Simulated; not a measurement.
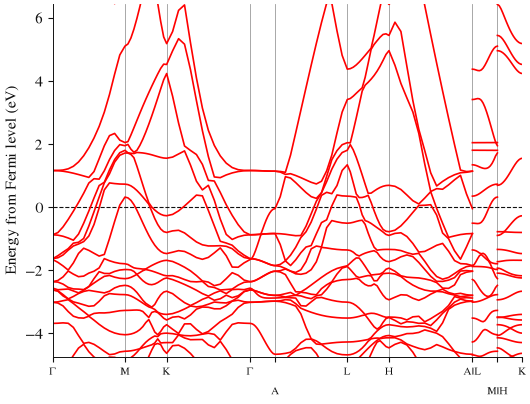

Band structure. Energies are counted from the Fermi level.

Q: What lattice type does the k path imply?

A: A hexagonal (primitive) lattice: the path Γ–M–K–Γ–A–L–H–A|L–M|H–K runs through the special points of its Brillouin zone.

Structure: CuRu$_{2}$, space group P-6m2, 3 atoms in the cell.

Level of theory: DFT PBE, scalar-relativistic, plane waves, PAW, no spin polarisation, 18×18×8 k mesh.

Q: Is there a gap at the Fermi level?

A: A metal: 5 bands cross the Fermi level along this path.

Q: Which levels at A lie nearest to the Fermi level?

A: At A the nearest levels lie 0.05 eV below and 1.13 eV above the Fermi level.

The structure is an invented one, so it need not be a known or stable phase.

Time and hardware: the PBE single point behind this (3 atoms in its input) needed 64 s of wall time on one thread of Arm Neoverse V2, with a peak memory of 0.52 GiB. The host was shared, so the time is rough. The program was a development build.
